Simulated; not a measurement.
## BSi2NH6Cl: molecular dynamics (part 1 of 2)

BSi2NH6Cl, multiplicity 2, computed with UKS BLYP/6-31G*.

The geometry comes from this level: PBE0-D4/def2-TZVP.

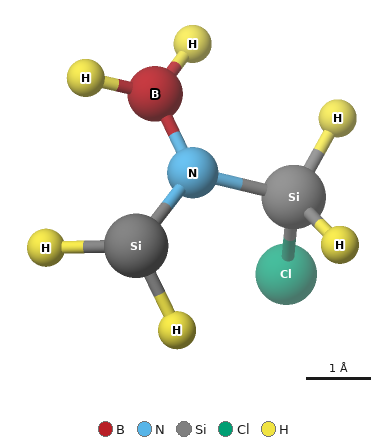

*The structure as given in the input (ball-and-stick view, seen at a tilt).*

Bond lengths as drawn: B–H 1.20 Å, B–N 1.42 Å, Cl–Si 2.05 Å, H–Si 1.48 to 1.49 Å and N–Si 1.74 to 1.76 Å.

**Input**
```yaml
crystal:
  periodic: [false, false, false]
  atoms:
    - {symbol: B, position_ang: [0.604909, 1.191530, 0.969154]}
    - {symbol: N, position_ang: [0.213284, 0.025655, 0.267692]}
    - {symbol: Si, position_ang: [-0.204713, -1.422559, 1.174720]}
    - {symbol: Si, position_ang: [0.141157, 0.031544, -1.470225]}
    - {symbol: Cl, position_ang: [-1.796545, 0.268517, -2.101959]}
    - {symbol: H, position_ang: [0.878206, 2.187855, 0.363490]}
    - {symbol: H, position_ang: [0.661101, 1.164536, 2.166618]}
    - {symbol: H, position_ang: [-0.955252, -2.329647, 0.261500]}
    - {symbol: H, position_ang: [-1.020135, -1.051758, 2.361610]}
    - {symbol: H, position_ang: [0.940600, 1.156103, -1.992590]}
    - {symbol: H, position_ang: [0.602888, -1.278777, -1.979413]}
basis:
  gaussian: {orbitals: "6-31G*"}
magnetization: {spin_polarized: true, initial_magnetization: 1}
hamiltonian: {xc: {name: BLYP}}
md: {timestep: 2 fs, n_steps: 20, ensemble: nvt_langevin, temperature: 1500, initial_velocities: maxwell_boltzmann, friction: 0.01, seed: 878}
```

Machine: 2 CPU threads, shared host.

Launch command:
```bash
dft run in.yaml --threads 2 --pin off --events-out ev --progress --plain --max-ram 32768MiB --backend cpu
```

**Output**
```
Functional definition: BLYP
  name "BLYP"
  cite "Becke, Phys. Rev. A 38, 3098 (1988) doi:10.1103/PhysRevA.38.3098"
  cite "Lee, Yang & Parr, Phys. Rev. B 37, 785 (1988) doi:10.1103/PhysRevB.37.785"
  parameter beta = 0.0042
  parameter a = 0.04918
  parameter b = 0.132
  parameter c = 0.2533
  parameter d = 0.349
  exchange = b88_x(beta = beta)
  correlation = lyp_c(a = a, b = b, c = c, d = d)
1224 factors; their error is unknown
mean field evaluation 1: about -30531.7529 eV, gradient 4.5e1 eV
mean field evaluation 2: about -30491.0550 eV, gradient 9.2e1 eV
mean field evaluation 4: about -30540.2859 eV, gradient 5.7e0 eV
mean field evaluation 8: about -30540.4678 eV, gradient 2.7e-1 eV
mean field evaluation 16: about -30540.3723 eV, gradient 4.2e-4 eV
mean field -30540.37229682 eV, -1122.3379809005 hartree, gradient 8.5e-6 eV, S^2 0.751007; 0 other end points of the search recorded, 0 dependent functions left out
the calculation of the forces begins
reference -30540.37267793 eV, -1122.3379949058 hartree; 32, 31 occupied and 67, 68 virtual orbitals, 1224 factors
md step     0: t =     0.00 fs  T =  1363.6 K  F+E_penalty+E_count = -30540.37229682 eV  E_kin = 1.938900 eV  (32 SCF iters)
these checks for a lower state are left out or cut short: starts, cluster_reference, orbital_swaps, neighbouring_geometries, increment
1224 factors; their error is unknown
mean field -30539.99216204 eV, -1122.3240112048 hartree, gradient 2.3e-5 eV, S^2 0.750996; 0 other end points of the search recorded, 0 dependent functions left out
[... from here on the field's lines of each further geometry are left out, up to the last ...]
md step     1: t =     2.00 fs  T =  1139.2 K  F+E_penalty+E_count = -30539.99216204 eV  E_kin = 1.619831 eV  (31 SCF iters)
md step     2: t =     4.00 fs  T =   843.7 K  F+E_penalty+E_count = -30539.45028726 eV  E_kin = 1.199586 eV  (31 SCF iters)
md step     3: t =     6.00 fs  T =   758.0 K  F+E_penalty+E_count = -30539.31518801 eV  E_kin = 1.077735 eV  (32 SCF iters)
md step     4: t =     8.00 fs  T =   934.1 K  F+E_penalty+E_count = -30539.56079800 eV  E_kin = 1.328140 eV  (30 SCF iters)
md step     5: t =    10.00 fs  T =  1044.9 K  F+E_penalty+E_count = -30539.53175019 eV  E_kin = 1.485660 eV  (32 SCF iters)
md step     6: t =    12.00 fs  T =  1000.4 K  F+E_penalty+E_count = -30539.44068145 eV  E_kin = 1.422397 eV  (30 SCF iters)
md step     7: t =    14.00 fs  T =   997.0 K  F+E_penalty+E_count = -30539.58241230 eV  E_kin = 1.417616 eV  (31 SCF iters)
md step     8: t =    16.00 fs  T =   888.2 K  F+E_penalty+E_count = -30539.45234414 eV  E_kin = 1.262869 eV  (32 SCF iters)
md step     9: t =    18.00 fs  T =   877.0 K  F+E_penalty+E_count = -30539.27618738 eV  E_kin = 1.246999 eV  (32 SCF iters)
md step    10: t =    20.00 fs  T =  1024.9 K  F+E_penalty+E_count = -30539.33666720 eV  E_kin = 1.457206 eV  (32 SCF iters)
md step    11: t =    22.00 fs  T =   990.8 K  F+E_penalty+E_count = -30539.51890817 eV  E_kin = 1.408773 eV  (32 SCF iters)
md step    12: t =    24.00 fs  T =   930.9 K  F+E_penalty+E_count = -30539.30674558 eV  E_kin = 1.323611 eV  (33 SCF iters)
md step    13: t =    26.00 fs  T =  1133.6 K  F+E_penalty+E_count = -30539.62762691 eV  E_kin = 1.611851 eV  (31 SCF iters)
md step    14: t =    28.00 fs  T =   948.5 K  F+E_penalty+E_count = -30539.29693562 eV  E_kin = 1.348642 eV  (32 SCF iters)
md step    15: t =    30.00 fs  T =   742.0 K  F+E_penalty+E_count = -30538.91484682 eV  E_kin = 1.054999 eV  (32 SCF iters)
md step    16: t =    32.00 fs  T =   843.3 K  F+E_penalty+E_count = -30538.99123519 eV  E_kin = 1.199107 eV  (32 SCF iters)
md step    17: t =    34.00 fs  T =   922.2 K  F+E_penalty+E_count = -30539.11670508 eV  E_kin = 1.311245 eV  (32 SCF iters)
md step    18: t =    36.00 fs  T =   917.7 K  F+E_penalty+E_count = -30538.90547413 eV  E_kin = 1.304866 eV  (33 SCF iters)
md step    19: t =    38.00 fs  T =   870.5 K  F+E_penalty+E_count = -30538.71814238 eV  E_kin = 1.237695 eV  (32 SCF iters)
the calculation of the forces begins
reference -30539.30082680 eV, -1122.2986051034 hartree; 32, 31 occupied and 67, 68 virtual orbitals, 1224 factors
1224 factors; their error is unknown
mean field -30539.30044252 eV, -1122.2985909814 hartree, gradient 1.5e-5 eV, S^2 0.751204; 1 other end points of the search recorded, 0 dependent functions left out
the calculation of the forces begins
reference -30539.30082680 eV, -1122.2986051034 hartree; 32, 31 occupied and 67, 68 virtual orbitals, 1224 factors
md step    20: t =    40.00 fs  T =  1081.7 K  F+E_penalty+E_count = -30539.30044252 eV  E_kin = 1.538053 eV  (33 SCF iters)
```

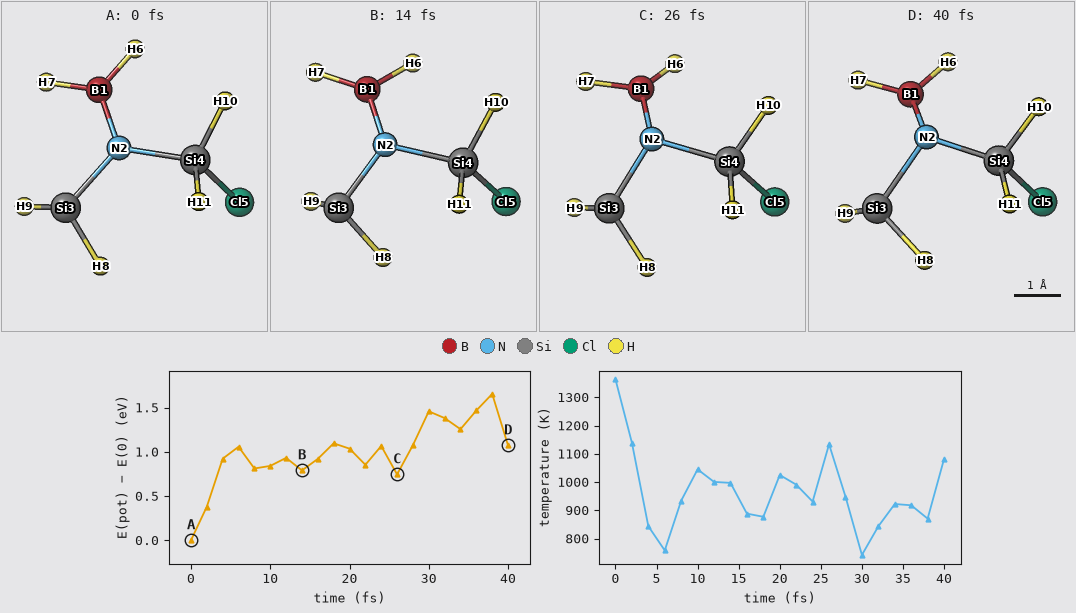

*Frames of the molecular dynamics (ball-and-stick, seen at a tilt) above the curves, on which the letters mark them.*

The trajectory kept here has 21 frames over 40 fs. The temperature starts at 1364 K, ranges from 742 to 1364 K and averages 946 K over the second half. The potential energy ends 1.072 eV above its first value. After an unweighted best fit of the last frame on the first, the root-mean-square displacement is 0.32 Å, and H6 has moved furthest (0.52 Å).

```
Total energy: -30539.30082680 eV, -1122.2986051034 hartree
Atom 0 at     0.470384     1.240260     0.935786 Å, force     1.611581     0.217384    -0.729165 eV/Å
Atom 1 at     0.735690     0.088095     0.051739 Å, force    -1.666856    -0.732496     3.469978 eV/Å
Atom 2 at     0.031306    -1.452093     0.962014 Å, force     0.851672    -0.266160    -1.018862 eV/Å
Atom 3 at     0.153773     0.049836    -1.527064 Å, force    -1.505779     1.829569    -2.826342 eV/Å
Atom 4 at    -2.061464     0.376501    -1.717610 Å, force     1.361723    -0.248719     0.200424 eV/Å
Atom 5 at     0.179424     2.323821     0.498778 Å, force    -0.285785    -0.183522    -0.158664 eV/Å
Atom 6 at     0.859551     1.213851     2.073137 Å, force    -0.417652    -0.368524     0.180720 eV/Å
Atom 7 at    -0.545546    -2.271769    -0.285374 Å, force     0.147354     0.629114     1.288217 eV/Å
Atom 8 at    -0.888210    -1.175185     2.159897 Å, force     0.042234     0.098359    -0.663999 eV/Å
Atom 9 at     0.783540     1.167703    -2.328603 Å, force    -0.233601    -0.085156     0.320001 eV/Å
Atom 10 at     0.433855    -1.141822    -2.299494 Å, force     0.095110    -0.889849    -0.062307 eV/Å
Dipole moment:     0.293528    -0.292835     0.286903 e Å
```

**Trajectory as extended XYZ (Å, eV, eV/Å), 21 frames, from step=0 to step=20**
```
11
Properties=species:S:1:pos:R:3:forces:R:3 step=0 time_fs=0.0 energy=-30540.37230 temperature=1363.6
B     0.6049    1.1915    0.9692    0.1845   0.4906   0.2884
N     0.2133    0.0257    0.2677    0.0312   0.0749   0.0669
Si   -0.2047   -1.4226    1.1747    0.0870  -0.6497   0.4161
Si    0.1412    0.0315   -1.4702    0.4976  -0.0383  -0.4502
Cl   -1.7965    0.2685   -2.1020   -0.7854   0.1108  -0.3180
H     0.8782    2.1879    0.3635    0.0301   0.1170  -0.0321
H     0.6611    1.1645    2.1666    0.0193   0.0293   0.1177
H    -0.9553   -2.3296    0.2615   -0.1344  -0.1370  -0.0936
H    -1.0201   -1.0518    2.3616   -0.1454   0.0360   0.1672
H     0.9406    1.1561   -1.9926    0.1229   0.1257  -0.0799
H     0.6029   -1.2788   -1.9794    0.0926  -0.1594  -0.0825
11
Properties=species:S:1:pos:R:3:forces:R:3 step=1 time_fs=2.0 energy=-30539.99216 temperature=1139.2
B     0.5687    1.1621    0.9868    1.5806   3.8525  -0.8500
N     0.2536    0.0381    0.2655   -0.5975  -1.6537  -0.1994
Si   -0.1890   -1.4311    1.1504   -0.4417  -0.0067   1.1664
Si    0.1214    0.0367   -1.4655    1.1184  -0.9863  -0.6545
Cl   -1.7981    0.2696   -2.0866   -1.0943   0.1233  -0.3520
H     0.8796    2.2416    0.2385   -0.5951  -1.5296   1.4354
H     0.7028    1.2162    2.1727   -0.1739  -0.1319   0.1645
H    -0.9789   -2.2511    0.2044   -0.2438  -0.3272  -0.1598
H    -1.0465   -0.9456    2.3454    0.3666  -0.4190  -0.4739
H     0.9304    1.1204   -1.9734    0.3659   0.6364  -0.3500
H     0.6393   -1.2929   -2.0113   -0.2849   0.4423   0.2733
11
Properties=species:S:1:pos:R:3:forces:R:3 step=2 time_fs=4.0 energy=-30539.45029 temperature=843.7
B     0.5392    1.1447    1.0002    2.2341   5.3396  -0.8464
N     0.2898    0.0486    0.2598   -0.9380  -2.9876  -0.3834
Si   -0.1739   -1.4403    1.1266   -0.9022   0.4889   1.5091
Si    0.1047    0.0384   -1.4634    1.6211  -1.4651  -0.7514
Cl   -1.8012    0.2722   -2.0711   -1.3636   0.1562  -0.3945
H     0.8573    2.2509    0.1558   -0.7631  -1.6860   1.9286
H     0.7415    1.2643    2.1799   -0.3504  -0.2839  -0.0264
H    -1.0054   -2.1801    0.1508   -0.2497  -0.4177  -0.1555
H    -1.0810   -0.8585    2.3147    0.7306  -0.7923  -0.8043
H     0.9341    1.0874   -1.9668    0.4905   0.9404  -0.5290
H     0.6554   -1.3036   -2.0267   -0.5093   0.7075   0.4532
11
Properties=species:S:1:pos:R:3:forces:R:3 step=3 time_fs=6.0 energy=-30539.31519 temperature=758.0
B     0.5215    1.1441    1.0126    2.2237   5.3225  -1.2888
N     0.3232    0.0503    0.2543   -0.9368  -3.2956  -0.1833
Si   -0.1615   -1.4500    1.1020   -1.1790   0.7284   1.4905
Si    0.0907    0.0365   -1.4638    2.0258  -1.1332  -0.5996
Cl   -1.8065    0.2741   -2.0565   -1.5879   0.1965  -0.4418
H     0.8006    2.2040    0.1409   -0.7060  -1.2708   1.9614
H     0.7643    1.3104    2.1713   -0.4039  -0.4017   0.1853
H    -1.0355   -2.1067    0.0972   -0.2057  -0.4814  -0.1011
H    -1.0974   -0.8083    2.2685    0.8661  -0.9814  -0.8130
H     0.9405    1.0737   -1.9741    0.3733   0.8879  -0.5285
H     0.6457   -1.2863   -2.0091   -0.4696   0.4287   0.3189
11
Properties=species:S:1:pos:R:3:forces:R:3 step=4 time_fs=8.0 energy=-30539.56080 temperature=934.1
B     0.5127    1.1586    1.0203    1.5642   3.6695  -1.7944
N     0.3486    0.0412    0.2519   -0.6888  -2.6462   0.1369
Si   -0.1512   -1.4574    1.0759   -1.3513   0.5272   1.0603
Si    0.0803    0.0340   -1.4674    2.2844  -0.2069  -0.2217
Cl   -1.8141    0.2771   -2.0425   -1.7370   0.2242  -0.4852
H     0.7001    2.1192    0.2141   -0.3948  -0.0638   1.1536
H     0.7581    1.3469    2.1470   -0.2598  -0.4531   0.9267
H    -1.0750   -2.0446    0.0438    0.0077  -0.4495   0.1057
H    -1.0798   -0.7992    2.1959    0.7108  -0.9436  -0.4663
H     0.9422    1.0827   -1.9937    0.0982   0.6137  -0.3781
H     0.6319   -1.2447   -1.9801   -0.2336  -0.2716  -0.0376
11
Properties=species:S:1:pos:R:3:forces:R:3 step=5 time_fs=10.0 energy=-30539.53175 temperature=1044.9
B     0.5113    1.1800    1.0228    0.5842  -0.3517  -0.2086
N     0.3664    0.0227    0.2522   -0.2121  -1.2683   0.2610
Si   -0.1415   -1.4606    1.0497   -0.9880  -0.2791   0.1894
Si    0.0735    0.0319   -1.4744    2.3645   0.7279   0.1958
Cl   -1.8244    0.2833   -2.0288   -1.7819   0.2330  -0.5024
H     0.5488    2.0361    0.3275   -0.0035   3.0245  -1.3671
H     0.7252    1.3679    2.1447   -0.0500  -0.5117   1.2403
H    -1.1108   -2.0036    0.0123    0.2168  -0.4366   0.2144
H    -1.0278   -0.8411    2.0883    0.0048  -0.4730   0.5599
H     0.9324    1.1115   -2.0196   -0.1723   0.2279  -0.1755
H     0.6143   -1.2206   -1.9491    0.0375  -0.8929  -0.4073
11
Properties=species:S:1:pos:R:3:forces:R:3 step=6 time_fs=12.0 energy=-30539.44068 temperature=1000.4
B     0.5176    1.2020    1.0251    0.2474  -1.9482   0.5558
N     0.3871    0.0008    0.2508    0.3033   0.5483   0.2946
Si   -0.1319   -1.4618    1.0268    0.2282  -1.4352  -0.9345
Si    0.0686    0.0302   -1.4826    2.5857   1.0391   0.2361
Cl   -1.8381    0.2896   -2.0128   -1.7340   0.2173  -0.4749
H     0.3886    2.0619    0.3699   -0.2069   3.3270  -1.7041
H     0.6918    1.3666    2.1913    0.0578  -0.5666   0.2966
H    -1.1201   -1.9767    0.0127    0.1494  -0.5400   0.0007
H    -0.9676   -0.9079    1.9963   -1.2409   0.3908   2.1776
H     0.9126    1.1626   -2.0434   -0.4282  -0.3150   0.0433
H     0.5949   -1.2445   -1.9289    0.0382  -0.7175  -0.4912
```

The run behind this (11 atoms in its input) took 70 s of wall time on 2 threads of AMD EPYC 7R13. The machine was shared with other jobs. The program was a development build.
